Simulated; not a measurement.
# Optical response of RbBr

RbBr (space group Fm3̄m, No. 225), a = 6.854 Å. The run used PBE, for independent particles, on a mesh of 8 × 8 × 8 k-points with the bands interpolated in between, with Gaussian lines of 0.17 eV full width.

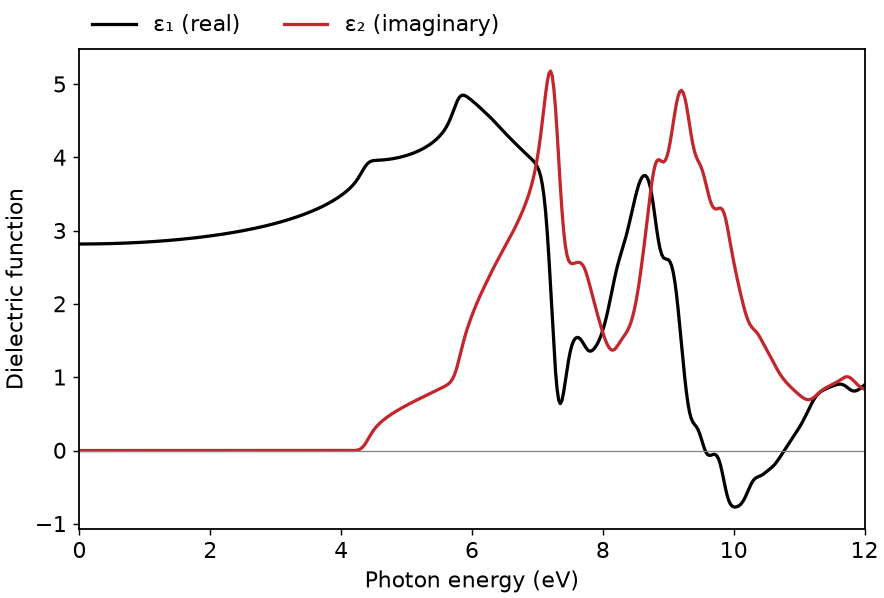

**What refractive index does the plot give for light well below the gap?** √2.82 = 1.68.

**At which photon energy is ε₂ largest?** At 7.2 eV, though the peak at 9.2 eV comes close.

No excitons are included, and in a crystal with so wide a gap they dominate the measured onset. Local fields are left out too. PBE as a rule gives too small a gap, so direct absorption probably starts at a higher energy in the real crystal.

Values given without a source come from calculations.

Cost of the run (SCF, optical response and bands, PBE, RbBr, 2 atoms, k-mesh 6×6×6, cutoff 420 eV, dense mesh 8×8×8): 4.4 s of wall time on 4 threads of Intel Xeon Platinum 8488C (Sapphire Rapids), shared host.
